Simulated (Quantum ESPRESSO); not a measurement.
# CsI: density of states, PBE, PBE with spin–orbit coupling and LDA

CsI, cubic, space group Pm3̄m (No. 221); a = 4.567 Å. The same cell was run in Quantum ESPRESSO with PBE, PBE with spin–orbit coupling and LDA. Each set counts from its own valence-band top. Curves are smoothed (Gaussian, σ = 0.1 eV).

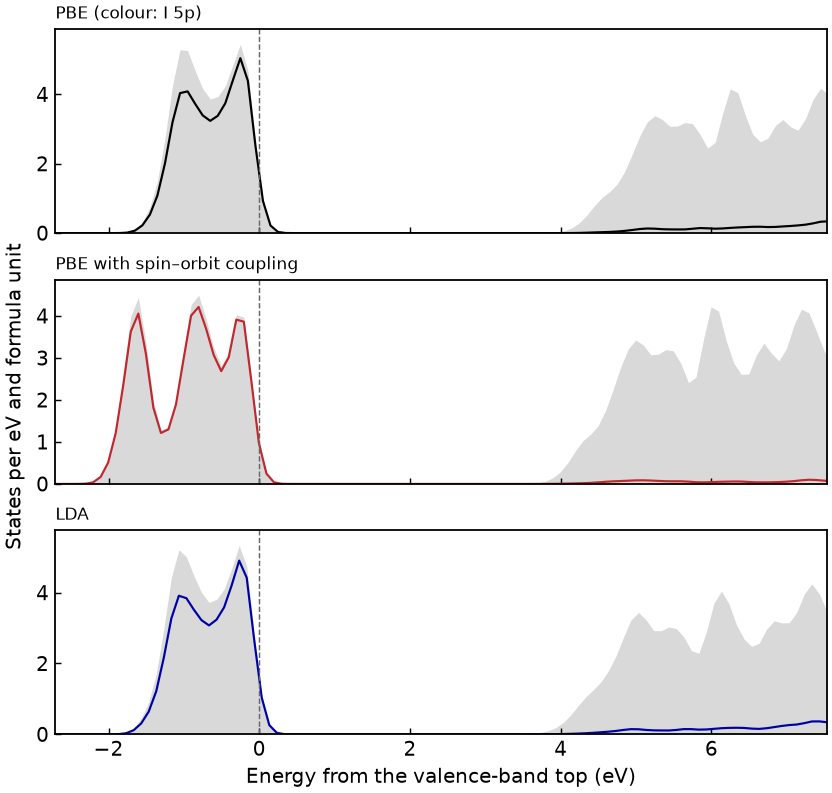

Means are taken over the group of filled bands that holds most of a shell.

| level | gap (eV) | mean energy of filled I 5p (eV) | mean energy of filled I 5s (eV) |
| --- | --- | --- | --- |
| PBE | 3.89 | −0.64 | −10.56 |
| PBE with spin–orbit coupling | 3.64 | −0.93 | −10.79 |
| LDA | 3.53 | −0.66 | −10.66 |

PBE gives the widest gap, 3.89 eV, and LDA the narrowest, 3.53 eV. Counted from the valence-band top, the filled I 5p states lie at −0.64 eV on average with PBE and at −0.93 eV with PBE with spin–orbit coupling. A mean energy doesn't show how spin–orbit coupling splits a shell; the curves do.

Unless a measurement is named, the values are calculated.

Measured cost of this study's runs, whether or not they are used above (CsI, 2 atoms, k-mesh 6×6×6), all on 4 MPI ranks of Arm Neoverse V2, shared host:

| program | run | level | cutoff | wall time |
| --- | --- | --- | --- | --- |
| Quantum ESPRESSO's pw.x | SCF | PBE | 544.2 eV | 4.1 s |
| Quantum ESPRESSO's projwfc.x | projections | PBE | 544.2 eV | 1.1 s |
| Quantum ESPRESSO's pw.x | SCF | PBE, spin-orbit | 952.4 eV | 31 s |
| Quantum ESPRESSO's projwfc.x | projections | PBE, spin-orbit | 952.4 eV | 1.3 s |
| Quantum ESPRESSO's pw.x | SCF | LDA | 544.2 eV | 4 s |
| Quantum ESPRESSO's projwfc.x | projections | LDA | 544.2 eV | 1.1 s |

Each time is that of one step. Some steps read the files of earlier runs, which need not all be listed here.

[This study's Quantum ESPRESSO runs used version 7.5.]
